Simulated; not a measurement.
**As2H3 (doublet): B3LYP, wB97M-V over a scan of the distance As1–As2, cc-pVDZ**

Aim: run As2H3 (doublet) with these functionals over a scan of the distance As1–As2, and hold them against the top wave-function level at the same points.

Computed with an electronic-structure code, Gaussian basis. Level: cc-pVDZ, all electrons in the functionals.

Plan: B3LYP, wB97M-V, at 1.913 Å; 2.191 Å; 2.421 Å; 2.696 Å; 2.966 Å; 3.394 Å; 3.956 Å; 4.395 Å; 5.447 Å; 6.488 Å; 8.384 Å (not every functional at every point).

34 further runs of the same task are left out: 5 for a known fault of the program, 22 that didn't finish, 7 set aside as unsound or not needed.

## 1. The system

The geometry derives from a PBE0/def2-TZVP stationary point (not a proven minimum). One bond is set to the value named and the two fragments are kept rigid. No spin-orbit coupling is included. The filled d shell of As may be among the frozen orbitals whatever the setting's name suggests; the logs give the count.

5 atoms, charge 0, spin multiplicity 2.

Atoms are counted from 1 here; the program's logs count them from 0.

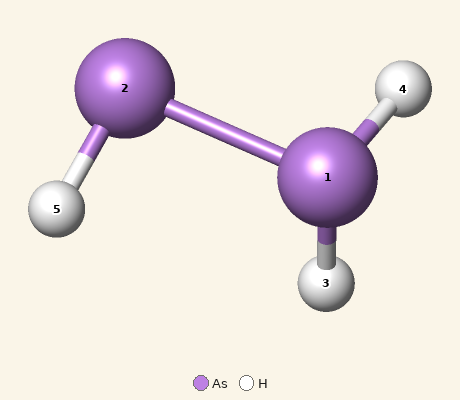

The geometry (arsenic purple, hydrogen white); atoms are numbered from 1 in the order of the file.

No dispersion term is added; wB97M-V holds VV10 nonlocal correlation. B3LYP takes the VWN-RPA correlation.

The geometry shown and the zero of energy belong to the point 2.421 Å. The yardstick, UCCSDT(Q), and other wave-function levels (R restricted, U unrestricted, valence and pair active spaces) come from earlier runs.

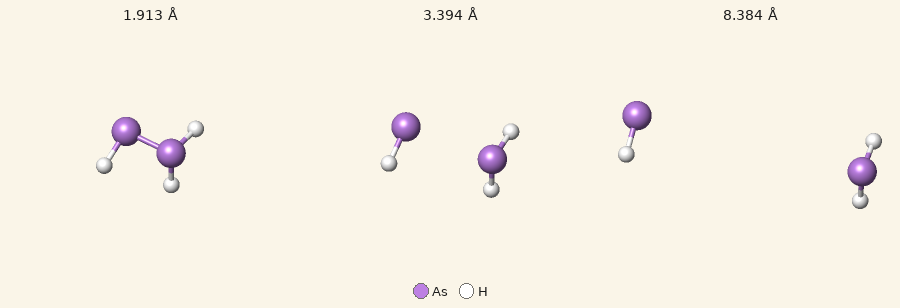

Three points of the scan; sticks are drawn by distance.

## 2. B3LYP, 1.913 Å

The input, in.yaml:

```yaml
crystal:
  periodic: [false, false, false]
  atoms:
    - {symbol: As, position_ang: [0.038104, 0.021288, 0.947857]}
    - {symbol: As, position_ang: [-0.013654, -0.032889, -0.963675]}
    - {symbol: H, position_ang: [-1.302369, 0.728981, 1.101462]}
    - {symbol: H, position_ang: [-0.585780, -1.358509, 1.100889]}
    - {symbol: H, position_ang: [0.070807, 1.491864, -1.026578]}
basis:
  gaussian: {orbitals: cc-pVDZ}
magnetization: {spin_polarized: true, initial_magnetization: 1}
hamiltonian: {xc: {name: B3LYP}}
```

Run with:

```console
$ dft run in.yaml --threads 1 --pin off --events-out ev --progress --plain --max-ram 2393MiB
```

The log of the run, cut to the lines that bear on the results:

```text
Functional definition: B3LYP
  name "B3LYP"
  cite "Stephens, Devlin, Chabalowski & Frisch, J. Phys. Chem. 98, 11623 (1994) doi:10.1021/j100096a001"
  cite "Becke, Phys. Rev. A 38, 3098 (1988) doi:10.1103/PhysRevA.38.3098"
  cite "Lee, Yang & Parr, Phys. Rev. B 37, 785 (1988) doi:10.1103/PhysRevB.37.785"
  cite "Vosko, Wilk & Nusair, Can. J. Phys. 58, 1200 (1980) doi:10.1139/p80-159"
[...]
787 factors; integrals over basis functions are off by at most 1.1e-3 eV
[...]
mean field -121728.75435227 eV, -4473.4492117328 hartree, gradient 4.4e-5 eV, S^2 0.753780; 0 other end points of the search recorded, 0 dependent functions left out
reference -121728.75454108 eV, -4473.4492186715 hartree; 35, 34 occupied and 34, 35 virtual orbitals, 787 factors
Total energy: -121728.75454108 eV, -4473.4492186715 hartree
```

Wall time 4.6 s (1 thread of Arm Neoverse V1, shared host).

From the report: ⟨S²⟩ of the determinant 0.754 (pure doublet: 0.75).

## 3. B3LYP, 2.191 Å

The input, in.yaml:

```yaml
crystal:
  periodic: [false, false, false]
  atoms:
    - {symbol: As, position_ang: [0.041840, 0.025199, 1.085835]}
    - {symbol: As, position_ang: [-0.017440, -0.036852, -1.103484]}
    - {symbol: H, position_ang: [-1.298633, 0.732892, 1.239440]}
    - {symbol: H, position_ang: [-0.582044, -1.354598, 1.238867]}
    - {symbol: H, position_ang: [0.067021, 1.487901, -1.166387]}
basis:
  gaussian: {orbitals: cc-pVDZ}
magnetization: {spin_polarized: true, initial_magnetization: 1}
hamiltonian: {xc: {name: B3LYP}}
```

Same command.

The log of the run, cut to the lines that bear on the results:

```text
Functional definition: B3LYP
  name "B3LYP"
  cite "Stephens, Devlin, Chabalowski & Frisch, J. Phys. Chem. 98, 11623 (1994) doi:10.1021/j100096a001"
  cite "Becke, Phys. Rev. A 38, 3098 (1988) doi:10.1103/PhysRevA.38.3098"
  cite "Lee, Yang & Parr, Phys. Rev. B 37, 785 (1988) doi:10.1103/PhysRevB.37.785"
  cite "Vosko, Wilk & Nusair, Can. J. Phys. 58, 1200 (1980) doi:10.1139/p80-159"
[...]
788 factors; integrals over basis functions are off by at most 1.2e-3 eV
[...]
mean field -121731.26724808 eV, -4473.5415589504 hartree, gradient 5.0e-5 eV, S^2 0.753042; 0 other end points of the search recorded, 0 dependent functions left out
reference -121731.26743975 eV, -4473.5415659942 hartree; 35, 34 occupied and 34, 35 virtual orbitals, 788 factors
Total energy: -121731.26743975 eV, -4473.5415659942 hartree
```

Run time: 4.5 s. Hardware: 1 thread of Arm Neoverse V1, shared host.

From the report: ⟨S²⟩ of the determinant 0.753 (pure doublet: 0.75).

## 4. B3LYP, 2.421 Å

The input, in.yaml:

```yaml
crystal:
  periodic: [false, false, false]
  atoms:
    - {symbol: As, position_ang: [0.044935, 0.028439, 1.200164]}
    - {symbol: As, position_ang: [-0.020577, -0.040135, -1.219332]}
    - {symbol: H, position_ang: [-1.295538, 0.736132, 1.353769]}
    - {symbol: H, position_ang: [-0.578949, -1.351358, 1.353196]}
    - {symbol: H, position_ang: [0.063884, 1.484618, -1.282235]}
basis:
  gaussian: {orbitals: cc-pVDZ}
magnetization: {spin_polarized: true, initial_magnetization: 1}
hamiltonian: {xc: {name: B3LYP}}
```

Same command.

The log of the run, cut to the lines that bear on the results:

```text
Functional definition: B3LYP
  name "B3LYP"
  cite "Stephens, Devlin, Chabalowski & Frisch, J. Phys. Chem. 98, 11623 (1994) doi:10.1021/j100096a001"
  cite "Becke, Phys. Rev. A 38, 3098 (1988) doi:10.1103/PhysRevA.38.3098"
  cite "Lee, Yang & Parr, Phys. Rev. B 37, 785 (1988) doi:10.1103/PhysRevB.37.785"
  cite "Vosko, Wilk & Nusair, Can. J. Phys. 58, 1200 (1980) doi:10.1139/p80-159"
[...]
788 factors; integrals over basis functions are off by at most 1.3e-3 eV
[...]
mean field -121731.73674627 eV, -4473.5588126908 hartree, gradient 7.4e-5 eV, S^2 0.753023; 0 other end points of the search recorded, 0 dependent functions left out
reference -121731.73694090 eV, -4473.5588198434 hartree; 35, 34 occupied and 34, 35 virtual orbitals, 788 factors
Total energy: -121731.73694090 eV, -4473.5588198434 hartree
```

It took 4.5 s on 1 thread of Arm Neoverse V1, shared host.

From the report: ⟨S²⟩ of the determinant 0.753 (pure doublet: 0.75).

## 5. B3LYP, 2.696 Å

The input, in.yaml:

```yaml
crystal:
  periodic: [false, false, false]
  atoms:
    - {symbol: As, position_ang: [0.048626, 0.032302, 1.336477]}
    - {symbol: As, position_ang: [-0.024317, -0.044050, -1.357454]}
    - {symbol: H, position_ang: [-1.291847, 0.739995, 1.490082]}
    - {symbol: H, position_ang: [-0.575258, -1.347495, 1.489509]}
    - {symbol: H, position_ang: [0.060144, 1.480703, -1.420357]}
basis:
  gaussian: {orbitals: cc-pVDZ}
magnetization: {spin_polarized: true, initial_magnetization: 1}
hamiltonian: {xc: {name: B3LYP}}
```

Same command.

The log of the run, cut to the lines that bear on the results:

```text
Functional definition: B3LYP
  name "B3LYP"
  cite "Stephens, Devlin, Chabalowski & Frisch, J. Phys. Chem. 98, 11623 (1994) doi:10.1021/j100096a001"
  cite "Becke, Phys. Rev. A 38, 3098 (1988) doi:10.1103/PhysRevA.38.3098"
  cite "Lee, Yang & Parr, Phys. Rev. B 37, 785 (1988) doi:10.1103/PhysRevB.37.785"
  cite "Vosko, Wilk & Nusair, Can. J. Phys. 58, 1200 (1980) doi:10.1139/p80-159"
[...]
788 factors; integrals over basis functions are off by at most 1.3e-3 eV
[...]
mean field -121731.56724824 eV, -4473.5525837531 hartree, gradient 6.9e-5 eV, S^2 0.754543; 0 other end points of the search recorded, 0 dependent functions left out
reference -121731.56744611 eV, -4473.5525910245 hartree; 35, 34 occupied and 34, 35 virtual orbitals, 788 factors
Total energy: -121731.56744611 eV, -4473.5525910245 hartree
```

It took 4.8 s on 1 thread of Arm Neoverse V1, shared host.

From the report: ⟨S²⟩ of the determinant 0.755 (pure doublet: 0.75).

From 2.421 Å: +0.169 eV.

## 6. B3LYP, 2.966 Å

The input, in.yaml:

```yaml
crystal:
  periodic: [false, false, false]
  atoms:
    - {symbol: As, position_ang: [0.052255, 0.036100, 1.470484]}
    - {symbol: As, position_ang: [-0.027993, -0.047898, -1.493240]}
    - {symbol: H, position_ang: [-1.288218, 0.743793, 1.624089]}
    - {symbol: H, position_ang: [-0.571629, -1.343697, 1.623516]}
    - {symbol: H, position_ang: [0.056468, 1.476855, -1.556143]}
basis:
  gaussian: {orbitals: cc-pVDZ}
magnetization: {spin_polarized: true, initial_magnetization: 1}
hamiltonian: {xc: {name: B3LYP}}
```

The command is unchanged.

The log of the run, cut to the lines that bear on the results:

```text
Functional definition: B3LYP
  name "B3LYP"
  cite "Stephens, Devlin, Chabalowski & Frisch, J. Phys. Chem. 98, 11623 (1994) doi:10.1021/j100096a001"
  cite "Becke, Phys. Rev. A 38, 3098 (1988) doi:10.1103/PhysRevA.38.3098"
  cite "Lee, Yang & Parr, Phys. Rev. B 37, 785 (1988) doi:10.1103/PhysRevB.37.785"
  cite "Vosko, Wilk & Nusair, Can. J. Phys. 58, 1200 (1980) doi:10.1139/p80-159"
[...]
788 factors; integrals over basis functions are off by at most 1.3e-3 eV
[...]
mean field -121731.12701639 eV, -4473.5364055308 hartree, gradient 6.4e-5 eV, S^2 0.762429; 2 other end points of the search recorded, 0 dependent functions left out
reference -121731.12721832 eV, -4473.5364129518 hartree; 35, 34 occupied and 34, 35 virtual orbitals, 788 factors
Total energy: -121731.12721832 eV, -4473.5364129518 hartree
```

It took 5.5 s on 1 thread of Arm Neoverse V1, shared host.

From the report: ⟨S²⟩ of the determinant 0.762 (pure doublet: 0.75).

From 2.421 Å: +0.610 eV.

## 7. B3LYP, 3.394 Å

The input, in.yaml:

```yaml
crystal:
  periodic: [false, false, false]
  atoms:
    - {symbol: As, position_ang: [0.058006, 0.042121, 1.682910]}
    - {symbol: As, position_ang: [-0.033821, -0.053999, -1.708486]}
    - {symbol: H, position_ang: [-1.282467, 0.749814, 1.836515]}
    - {symbol: H, position_ang: [-0.565878, -1.337676, 1.835942]}
    - {symbol: H, position_ang: [0.050640, 1.470754, -1.771389]}
basis:
  gaussian: {orbitals: cc-pVDZ}
magnetization: {spin_polarized: true, initial_magnetization: 1}
hamiltonian: {xc: {name: B3LYP}}
```

The command is unchanged.

The log of the run, cut to the lines that bear on the results:

```text
Functional definition: B3LYP
  name "B3LYP"
  cite "Stephens, Devlin, Chabalowski & Frisch, J. Phys. Chem. 98, 11623 (1994) doi:10.1021/j100096a001"
  cite "Becke, Phys. Rev. A 38, 3098 (1988) doi:10.1103/PhysRevA.38.3098"
  cite "Lee, Yang & Parr, Phys. Rev. B 37, 785 (1988) doi:10.1103/PhysRevB.37.785"
  cite "Vosko, Wilk & Nusair, Can. J. Phys. 58, 1200 (1980) doi:10.1139/p80-159"
[...]
790 factors; integrals over basis functions are off by at most 1.3e-3 eV
[...]
mean field -121730.40245865 eV, -4473.5097785253 hartree, gradient 1.1e-5 eV, S^2 0.991188; 2 other end points of the search recorded, 0 dependent functions left out
reference -121730.40266965 eV, -4473.5097862792 hartree; 35, 34 occupied and 34, 35 virtual orbitals, 790 factors
Total energy: -121730.40266965 eV, -4473.5097862792 hartree
```

Wall time 6.5 s (1 thread of Arm Neoverse V1, shared host).

From the report: ⟨S²⟩ of the determinant 0.991 (pure doublet: 0.75).

From 2.421 Å: +1.334 eV.

## 8. B3LYP, 3.956 Å

The input, in.yaml:

```yaml
crystal:
  periodic: [false, false, false]
  atoms:
    - {symbol: As, position_ang: [0.065559, 0.050027, 1.961843]}
    - {symbol: As, position_ang: [-0.041474, -0.062009, -1.991121]}
    - {symbol: H, position_ang: [-1.274914, 0.757720, 2.115448]}
    - {symbol: H, position_ang: [-0.558325, -1.329770, 2.114875]}
    - {symbol: H, position_ang: [0.042987, 1.462744, -2.054024]}
basis:
  gaussian: {orbitals: cc-pVDZ}
magnetization: {spin_polarized: true, initial_magnetization: 1}
hamiltonian: {xc: {name: B3LYP}}
```

The command is unchanged.

The log of the run, cut to the lines that bear on the results:

```text
Functional definition: B3LYP
  name "B3LYP"
  cite "Stephens, Devlin, Chabalowski & Frisch, J. Phys. Chem. 98, 11623 (1994) doi:10.1021/j100096a001"
  cite "Becke, Phys. Rev. A 38, 3098 (1988) doi:10.1103/PhysRevA.38.3098"
  cite "Lee, Yang & Parr, Phys. Rev. B 37, 785 (1988) doi:10.1103/PhysRevB.37.785"
  cite "Vosko, Wilk & Nusair, Can. J. Phys. 58, 1200 (1980) doi:10.1139/p80-159"
[...]
791 factors; integrals over basis functions are off by at most 1.3e-3 eV
[...]
mean field -121729.93749804 eV, -4473.4926915379 hartree, gradient 4.9e-5 eV, S^2 1.528402; 4 other end points of the search recorded, 0 dependent functions left out
reference -121729.93772238 eV, -4473.4926997822 hartree; 35, 34 occupied and 34, 35 virtual orbitals, 791 factors
Total energy: -121729.93772238 eV, -4473.4926997822 hartree
```

It took 14 s on 1 thread of Arm Neoverse V1, shared host.

From the report: ⟨S²⟩ of the determinant 1.528 (pure doublet: 0.75). The determinant is far from a pure spin state, so its energy mixes those of several spin states (harmless only where they are near-degenerate, as at dissociation).

From 2.421 Å: +1.799 eV.

## 9. B3LYP, 4.395 Å

The input, in.yaml:

```yaml
crystal:
  periodic: [false, false, false]
  atoms:
    - {symbol: As, position_ang: [0.423544, -0.120742, 1.707904]}
    - {symbol: As, position_ang: [0.304633, -0.245211, -2.683723]}
    - {symbol: H, position_ang: [-0.916929, 0.586951, 1.861509]}
    - {symbol: H, position_ang: [-0.200340, -1.500539, 1.860936]}
    - {symbol: H, position_ang: [0.389094, 1.279542, -2.746626]}
basis:
  gaussian: {orbitals: cc-pVDZ}
magnetization: {spin_polarized: true, initial_magnetization: 1}
hamiltonian: {xc: {name: B3LYP}}
```

Same command.

The log of the run, cut to the lines that bear on the results:

```text
Functional definition: B3LYP
  name "B3LYP"
  cite "Stephens, Devlin, Chabalowski & Frisch, J. Phys. Chem. 98, 11623 (1994) doi:10.1021/j100096a001"
  cite "Becke, Phys. Rev. A 38, 3098 (1988) doi:10.1103/PhysRevA.38.3098"
  cite "Lee, Yang & Parr, Phys. Rev. B 37, 785 (1988) doi:10.1103/PhysRevB.37.785"
  cite "Vosko, Wilk & Nusair, Can. J. Phys. 58, 1200 (1980) doi:10.1139/p80-159"
[...]
791 factors; integrals over basis functions are off by at most 1.3e-3 eV
[...]
mean field -121729.81376442 eV, -4473.4881444111 hartree, gradient 1.1e-5 eV, S^2 1.676298; 4 other end points of the search recorded, 0 dependent functions left out
reference -121729.81399695 eV, -4473.4881529564 hartree; 35, 34 occupied and 34, 35 virtual orbitals, 791 factors
Total energy: -121729.81399695 eV, -4473.4881529564 hartree
```

It took 14 s on 1 thread of Arm Neoverse V1, shared host.

From the report: ⟨S²⟩ of the determinant 1.676 (pure doublet: 0.75). The determinant is far from a pure spin state, so its energy mixes those of several spin states (harmless only where they are near-degenerate, as at dissociation).

From 2.421 Å: +1.923 eV.

## 10. B3LYP, 5.447 Å

The input, in.yaml:

```yaml
crystal:
  periodic: [false, false, false]
  atoms:
    - {symbol: As, position_ang: [0.434929, -0.108825, 2.128381]}
    - {symbol: As, position_ang: [0.287555, -0.263087, -3.314439]}
    - {symbol: H, position_ang: [-0.905544, 0.598868, 2.281986]}
    - {symbol: H, position_ang: [-0.188955, -1.488622, 2.281413]}
    - {symbol: H, position_ang: [0.372016, 1.261666, -3.377342]}
basis:
  gaussian: {orbitals: cc-pVDZ}
magnetization: {spin_polarized: true, initial_magnetization: 1}
hamiltonian: {xc: {name: B3LYP}}
```

The command is unchanged.

The log of the run, cut to the lines that bear on the results:

```text
Functional definition: B3LYP
  name "B3LYP"
  cite "Stephens, Devlin, Chabalowski & Frisch, J. Phys. Chem. 98, 11623 (1994) doi:10.1021/j100096a001"
  cite "Becke, Phys. Rev. A 38, 3098 (1988) doi:10.1103/PhysRevA.38.3098"
  cite "Lee, Yang & Parr, Phys. Rev. B 37, 785 (1988) doi:10.1103/PhysRevB.37.785"
  cite "Vosko, Wilk & Nusair, Can. J. Phys. 58, 1200 (1980) doi:10.1139/p80-159"
[...]
789 factors; integrals over basis functions are off by at most 1.3e-3 eV
[...]
mean field -121729.74276279 eV, -4473.4855351493 hartree, gradient 2.9e-5 eV, S^2 1.750969; 4 other end points of the search recorded, 0 dependent functions left out
reference -121729.74301084 eV, -4473.4855442649 hartree; 35, 34 occupied and 34, 35 virtual orbitals, 789 factors
Total energy: -121729.74301084 eV, -4473.4855442649 hartree
```

Wall time 14 s (1 thread of Arm Neoverse V1, shared host).

From the report: ⟨S²⟩ of the determinant 1.751 (pure doublet: 0.75). The determinant is far from a pure spin state, so its energy mixes those of several spin states (harmless only where they are near-degenerate, as at dissociation).

From 2.421 Å: +1.994 eV.

## 11. B3LYP, 6.488 Å

The input, in.yaml:

```yaml
crystal:
  periodic: [false, false, false]
  atoms:
    - {symbol: As, position_ang: [0.446195, -0.097032, 2.544462]}
    - {symbol: As, position_ang: [0.270656, -0.280776, -3.938560]}
    - {symbol: H, position_ang: [-0.894278, 0.610661, 2.698067]}
    - {symbol: H, position_ang: [-0.177689, -1.476829, 2.697494]}
    - {symbol: H, position_ang: [0.355117, 1.243977, -4.001463]}
basis:
  gaussian: {orbitals: cc-pVDZ}
magnetization: {spin_polarized: true, initial_magnetization: 1}
hamiltonian: {xc: {name: B3LYP}}
```

The command is unchanged.

The log of the run, cut to the lines that bear on the results:

```text
Functional definition: B3LYP
  name "B3LYP"
  cite "Stephens, Devlin, Chabalowski & Frisch, J. Phys. Chem. 98, 11623 (1994) doi:10.1021/j100096a001"
  cite "Becke, Phys. Rev. A 38, 3098 (1988) doi:10.1103/PhysRevA.38.3098"
  cite "Lee, Yang & Parr, Phys. Rev. B 37, 785 (1988) doi:10.1103/PhysRevB.37.785"
  cite "Vosko, Wilk & Nusair, Can. J. Phys. 58, 1200 (1980) doi:10.1139/p80-159"
[...]
789 factors; integrals over basis functions are off by at most 1.3e-3 eV
[...]
mean field -121729.73606222 eV, -4473.4852889080 hartree, gradient 1.9e-5 eV, S^2 1.756046; 4 other end points of the search recorded, 0 dependent functions left out
reference -121729.73633094 eV, -4473.4852987833 hartree; 35, 34 occupied and 34, 35 virtual orbitals, 789 factors
Total energy: -121729.73633094 eV, -4473.4852987833 hartree
```

Wall time 18 s (1 thread of Arm Neoverse V1, shared host).

From the report: ⟨S²⟩ of the determinant 1.756 (pure doublet: 0.75). The determinant is far from a pure spin state, so its energy mixes those of several spin states (harmless only where they are near-degenerate, as at dissociation).

From 2.421 Å: +2.001 eV.

## 12. B3LYP, 8.384 Å

The input, in.yaml:

```yaml
crystal:
  periodic: [false, false, false]
  atoms:
    - {symbol: As, position_ang: [0.466714, -0.075554, 3.302280]}
    - {symbol: As, position_ang: [0.239877, -0.312993, -5.075287]}
    - {symbol: H, position_ang: [-0.873759, 0.632139, 3.455885]}
    - {symbol: H, position_ang: [-0.157170, -1.455351, 3.455312]}
    - {symbol: H, position_ang: [0.324338, 1.211760, -5.138190]}
basis:
  gaussian: {orbitals: cc-pVDZ}
magnetization: {spin_polarized: true, initial_magnetization: 1}
hamiltonian: {xc: {name: B3LYP}}
```

Same command.

The log of the run, cut to the lines that bear on the results:

```text
Functional definition: B3LYP
  name "B3LYP"
  cite "Stephens, Devlin, Chabalowski & Frisch, J. Phys. Chem. 98, 11623 (1994) doi:10.1021/j100096a001"
  cite "Becke, Phys. Rev. A 38, 3098 (1988) doi:10.1103/PhysRevA.38.3098"
  cite "Lee, Yang & Parr, Phys. Rev. B 37, 785 (1988) doi:10.1103/PhysRevB.37.785"
  cite "Vosko, Wilk & Nusair, Can. J. Phys. 58, 1200 (1980) doi:10.1139/p80-159"
[...]
789 factors; integrals over basis functions are off by at most 1.3e-3 eV
[...]
mean field -121729.73574296 eV, -4473.4852771755 hartree, gradient 2.3e-6 eV, S^2 1.756254; 4 other end points of the search recorded, 0 dependent functions left out
reference -121729.73604247 eV, -4473.4852881822 hartree; 35, 34 occupied and 34, 35 virtual orbitals, 789 factors
Total energy: -121729.73604247 eV, -4473.4852881822 hartree
```

Wall time 23 s (1 thread of Arm Neoverse V1, shared host).

From the report: ⟨S²⟩ of the determinant 1.756 (pure doublet: 0.75). The determinant is far from a pure spin state, so its energy mixes those of several spin states (harmless only where they are near-degenerate, as at dissociation).

From 2.421 Å: +2.001 eV.

[end of part 1 of 3]
